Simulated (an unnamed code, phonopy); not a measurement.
## AgCl (Chlorargyrite): gap against volume, fitted and tested on a withheld row

The database entry behind the starting cell differs from later determinations by our own check (an axis about 1.4 % short against later determinations), so it need not match the best structure at ambient conditions.

System: AgCl (Chlorargyrite), 1 Ag and 1 Cl in the cell, space group Fm-3m. From the study “AgCl (Chlorargyrite, Fm-3m): a volume series of phonon spectra”.

Method: DFT PBE, scalar-relativistic, plane waves, PAW (unnamed code). Settings shared by all rows: cutoff 420 eV. Imaginary modes appear at V/V0 = 1.015, 1.03 and 1.05, so too few stable volumes remain for a free-energy fit.

Computed values, one withheld:

```
volume (Å³/atom)  gap (eV)
          21.427     0.913
          21.758     0.917
          22.089     0.923
          22.421     0.929
          22.752     0.936
          23.194         ?
```

What gap should the row at volume = 23.194 Å³/atom hold? Fit a suitable law to the other rows.

**Law.** While the same band edges bound the gap, it moves smoothly with the deformation; a parabola in u = ln(V/22.421) holds the slope and its change. In symbols, E_g = c0 + c1 u + c2 u², with gap in eV.

**Fit.** Least squares on 5 rows gives c0 = 0.928993, c1 = 0.45072 and c2 = 2.098.

```
volume (Å³/atom)          u  computed     fit  computed − fit
          21.427  -0.045346     0.913  0.9129          0.0001
          21.758  -0.030017     0.917  0.9174         -0.0004
          22.089  -0.014918     0.923  0.9227          0.0003
          22.421          0     0.929  0.9290          0.0000
          22.752   0.014655     0.936  0.9360          0.0000
```

The slope at u = 0 is 0.451 eV per unit of ln V, the volume deformation potential of the gap.

**Prediction.** At volume = 23.194 Å³/atom, u = 0.033896, so the law predicts 0.9467 eV. The computed value is 0.947 eV, within one unit of its last digit of the prediction. The row lies beyond the fitted rows, so this is an extrapolation. The miss is of the size of the rounding of the printed values.

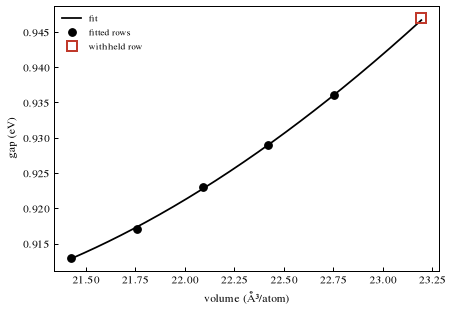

The rows, the fitted law and the withheld row.

Measured cost of this study's runs, whether or not they are used above (unnamed code, PBE, AgCl, 2 atoms, cutoff 420 eV), all on 2 threads of Arm Neoverse V1, shared host:

| run | k-mesh | q-mesh | runs | wall time |
| --- | --- | --- | --- | --- |
| SCF | 6×6×6 | – | 1 | 0.53 s |
| cell relaxation | 8×8×8 | – | 2 | 2.2 to 2.3 s each |
| DFPT phonons | 8×8×8 | 4×4×4 | 6 | 3.4 to 3.6 min each |
| SCF | 8×8×8 | – | 5 | 0.78 to 0.98 s each |

[Logs are printed without paths, hosts, clocks, repeated set-up lines and the standing remarks that a program may print on its own settings, such as how far it seeks lower states.]

[Hosts, paths, dates, database ids (printed as entryN), source tags and the programs' standing remarks are cut or masked in the printed files.]

[A step with changed settings may run another functional than the one named; its input shows which.]
